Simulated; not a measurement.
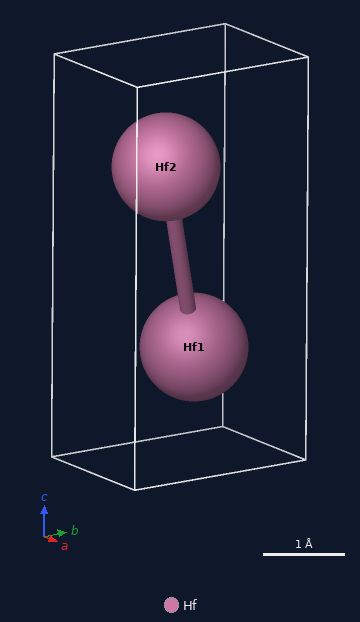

Fig. 1: The structure as given in the input (ball-and-stick view of the cell of the calculation, seen slightly off an axis; atoms are numbered from 1 in the order of the input). Near neighbours in the crystal (not all of them lie inside the picture): Hf has 12 Hf at 3.10 to 3.22 Å.

# Field-gradient calculation of Hf

- system: Hf (P-1, 2 atoms in the cell)
- method: DFT, PBEsol, PAW with the program's default frozen-core files, scalar-relativistic, no spin polarisation

The structure derives from an entry of the Crystallography Open Database. It belongs to a series of runs on one base structure; here: equal xy, yz and zx shear strains of +2 %, PAW files. Figures and captions count atoms from 1; the log counts them from 0 in places.

The input
```yaml
crystal:
  lattice:
    - [3.1966985242, 0.0319669852, 0.0319669852]
    - [-1.5706650408, 2.7524386376, 0.0117007287]
    - [0.050578, 0.050578, 5.0578]
  atoms:
    - { symbol: Hf, position: [0.3333333333, 0.6666666667, 0.25] }
    - { symbol: Hf, position: [0.6666666667, 0.3333333333, 0.75] }
kpoints:
  mp_grid: { grid: [13, 13, 7] }
scf:
  occupations: { method: fermi_dirac, width: 0.05 }
hamiltonian:
  xc: pbesol
  pseudopotentials: { kind: paw }
output:
  forces: true
  stress: true
  eigenvalues: true
  efg: { contact_densities: true }
```

Launch command:
```bash
dft run input.yaml --threads 1 --pin off --max-ram 3072MiB --backend cpu --events-out ev --progress --plain --runs-dir out
```

Output
```
Hf: output.efg is read without spin–orbit coupling, which moves field gradients at and beside such atoms by some per cent and up to a factor of two; PAW files take it under magnetization.noncollinear and magnetization.spin_orbit
Engine: dft, x86_64-unknown-linux-gnu
Pseudopotentials: kind: paw
Pseudopotential: Hf, paw, valence charge 26, recommended cutoff 420 eV (normal), Hf.paw
Functional definition: PBEsol
  exchange = pbesol_x
  correlation = pbesol_c
Crystal: 2 atoms, lattice volume = 44.747 Å³
Basis set: ecut = 420 eV, 881 PW (Γ), exchange–correlation on 48×48×72 points (8 copies of the dense FFT grid, shifted against one another)
Bands: 32, of which v1, the nominal top of the filled ones, is band 26 counted from 1 (25 counted from 0)
Symmetry: 2 space group operations
Space group: P-1 (ITA 2), of the structure as read, at distance tolerance 3.6e-5 Å
k-points: 592 of 1183
Non-local potential: Hf, projectors of the file, l = 0: 3, l = 1: 2, l = 2: 2, l = 3: 3
PAW form: soft (Blöchl's): semilocal exchange-correlation on the pseudo side does not see the compensation charge
PAW frozen core: Hf, regenerated for the run's functional, and the local potential with it (the file was generated under x = pbe(κ = 0.804, μ = 0.2195149727645171), c = pbe(β = 0.06672455060314922))
PAW one-centre angular grid: Hf, 590 points (default); XC on 64 Gauss nodes
Initial density: superposition of atomic densities (neutral atoms: chi_scale 0, normalization atom), corrected by the library's trained network
Initial wavefunctions: pseudopotential atomic-orbital guess
Functional: x = pbesol(κ = 0.804, μ = 0.12345679012345678), c = pbesol(β = 0.046)
SCF iter   1: F=—  HF=-31196.029002 eV  |F-HF|=—  |Δ(HF+E_count)|=         —  Δρ=3.03e-3  dr2=1.94e-3  ethr=1.77e-3  ⟨swp⟩=4.8  Hψ=62953  notcnv=0
preconditioner: auto → Kerker (q_TF=auto, 2.797 Å⁻¹)  [metal: Δε(μ)=0.004 eV  Ē_g=17.513 eV  σ=0.050 eV  W_gap=0.02  n_scr=22 (ndim 8)  ℏωp=38.5 eV  f_vac=0.000  D(μ)=1.61/eV (n_scr^D=12)]
SCF iter   2: F=—  HF=-31196.029394 eV  |F-HF|=—  |Δ(HF+E_count)|=   3.92e-4  Δρ=1.79e-3  dr2=6.72e-4  ethr=3.74e-6  ⟨swp⟩=2.3  Hψ=37466  notcnv=0
SCF iter   3: F=—  HF=-31196.029577 eV  |F-HF|=—  |Δ(HF+E_count)|=   1.83e-4  Δρ=6.35e-4  dr2=1.44e-4  ethr=1.29e-6  ⟨swp⟩=2.1  Hψ=28472  notcnv=0
SCF iter   4: F=—  HF=-31196.029525 eV  |F-HF|=—  |Δ(HF+E_count)|=   5.26e-5  Δρ=1.70e-4  dr2=9.59e-6  ethr=2.76e-7  ⟨swp⟩=2.0  Hψ=33720  notcnv=0
SCF iter   5: F=—  HF=-31196.029536 eV  |F-HF|=—  |Δ(HF+E_count)|=   1.12e-5  Δρ=3.30e-5  dr2=3.71e-7  ethr=1.84e-8  ⟨swp⟩=2.0  Hψ=34329  notcnv=0
SCF iter   6: F=-31196.029536 eV  HF=-31196.029536 eV  |F-HF|=5.32e-8  |Δ(HF+E_count)|=   3.65e-8  Δρ=1.62e-5  dr2=9.11e-8  ethr=1.92e-10  ⟨swp⟩=6.4  Hψ=84322  notcnv=0
SCF 1 converged in 6 iterations: F = -31196.029536 eV  dr2 = 9.11e-8
  greatest PAW one-centre occupation: 0.998 electrons in one spin orbital (limit 2), on the Hf atom at site 1 (counted from 0), in its partial waves of l = 0
SCF converged after 6 iterations
Free energy (F): -31196.029536 eV
Harris-Foulkes:  -31196.029536 eV  (|F-HF|=5.32e-8)
Internal energy: -31196.016080 eV  (E = F + TS)
E sigma→0 (E₀):  -31196.022808 eV
Entropy (-TS):   -0.013455 eV (-6.728 meV/atom)
Fermi energy:    19.737432 eV
--- Per-component energies (eV) ---
  E_band       = 65.205504
  E_kinetic    = 848.552928
  E_local      = -10157.190322  (includes V_loc(G=0)·N_el)
  E_nonlocal   = -2477.475988
  E_hartree    = 4772.494327
  E_xc         = -595.260730
  E_vxc        = -531.590372  (∫ρ·V_xc dr)
  E_paw        = -13614.598851  (= ΣΔE_a)
  E_vpaw       = 2837.949239  (= ΣTr[D̂ρ^β])
  E_aug_tail   = -0.000003  (compensation charges beyond the density's cutoff)
  E_ewald      = -9975.039624
  E_core_change = 2.502183  (= ΣΔE_core)
  E_smearing   = -0.013455  (= −TS)
  E_closure    = -0.000000  (closes the sum)
  Σ components = -31196.029536   (vs F -31196.029536, Δ=0.00e0)
--- Forces (eV/Å), atoms counted from 1 ---
  atom   1  Hf    -0.04588195     0.00049994     0.00643893
  atom   2  Hf     0.04588195    -0.00049994    -0.00643893
  max |Σ_I F_I| component: 0.00e0 eV/Å
--- Stress (GPa, compression-positive) ---
       -3.657334      -1.280127      -0.929469
       -1.280127      -3.622403      -0.930718
       -0.929468      -0.930718      -3.836182
  P = ⅓ Tr σ = -3.7053 GPa (-37.053 kbar)
--- PAW observables at the nuclei: V_zz in 10²¹ V/m², potentials from the cell's mean, atoms counted from 1 ---
  atom   1  Hf V_zz =    +9.324489   η = 0.1089   by run symmetry: allowed
            electrostatic potential = -14183.489617 V   contact ρ = 7519149.932906 e/Å³
  atom   2  Hf V_zz =    +9.324489   η = 0.1089   by run symmetry: allowed
            electrostatic potential = -14183.489617 V   contact ρ = 7519149.932906 e/Å³
--- Band table (eV; the first three rows and the last of 592) ---
  k-point 0: bands = ["-42.1395", "-42.0674", "-11.2854", "-10.5468", "-10.5269", "-10.4259", "-10.3995", "-10.3972", "7.8864", "7.9186", "7.9201", "7.9220", "7.9224", "7.9228", "7.9274", "7.9321", "7.9341", "7.9420", "7.9599", "7.9614", "8.0022", "8.0057", "12.3601", "16.0232", "20.4097", "20.7159", "21.0844", "21.1569", "21.5431", "21.8843", "22.3261", "22.4096"]
  k-point 1: bands = ["-42.1359", "-42.0709", "-11.2446", "-10.5407", "-10.5208", "-10.4561", "-10.4220", "-10.4036", "7.8870", "7.9093", "7.9118", "7.9226", "7.9227", "7.9264", "7.9284", "7.9341", "7.9359", "7.9432", "7.9634", "7.9648", "8.0023", "8.0055", "12.5479", "15.9225", "20.1519", "20.6023", "20.9696", "21.0284", "21.3974", "21.7339", "22.6009", "22.7175"]
  k-point 2: bands = ["-42.1260", "-42.0810", "-11.1290", "-10.5823", "-10.5235", "-10.5034", "-10.4422", "-10.4211", "7.8895", "7.9029", "7.9056", "7.9133", "7.9160", "7.9181", "7.9283", "7.9434", "7.9479", "7.9495", "7.9674", "7.9687", "8.0028", "8.0050", "13.0849", "15.5318", "19.7657", "20.4171", "20.6948", "20.8399", "21.0710", "21.3952", "23.2650", "23.4053"]
  k-point 591: bands = ["-42.0827", "-42.0585", "-11.1059", "-10.9707", "-10.8702", "-10.6894", "-10.6021", "-10.5037", "7.8876", "7.9021", "7.9112", "7.9217", "7.9293", "7.9342", "7.9431", "7.9450", "7.9496", "7.9520", "7.9587", "7.9731", "7.9757", "7.9777", "16.0947", "17.2318", "17.8658", "18.7092", "20.4197", "20.7760", "21.2564", "24.4959", "25.2468", "25.3914"]
```

Results in brief

| quantity | value |
| --- | --- |
| outcome | converged |
| space group (tolerance 0.01 Å) | P-1 (2) |
| electrons treated | 52 |
| free energy | −31196.0295 eV |
| Fermi energy | 19.737 eV |
| pressure | −3.71 GPa |
| field gradient V_zz (10²¹ V/m²) | Hf 9.32, Hf 9.32 |
| largest force (length of the vector) | 0.046 eV/Å |
| hardware | 1 thread of Intel Xeon (Sapphire Rapids), 64 GiB of memory available, shared host |
| wall time | 23 s |
| peak memory | 0.87 GiB |

The program warns: the field gradients leave out spin–orbit coupling. Spin–orbit coupling is left out, which matters for Hf.
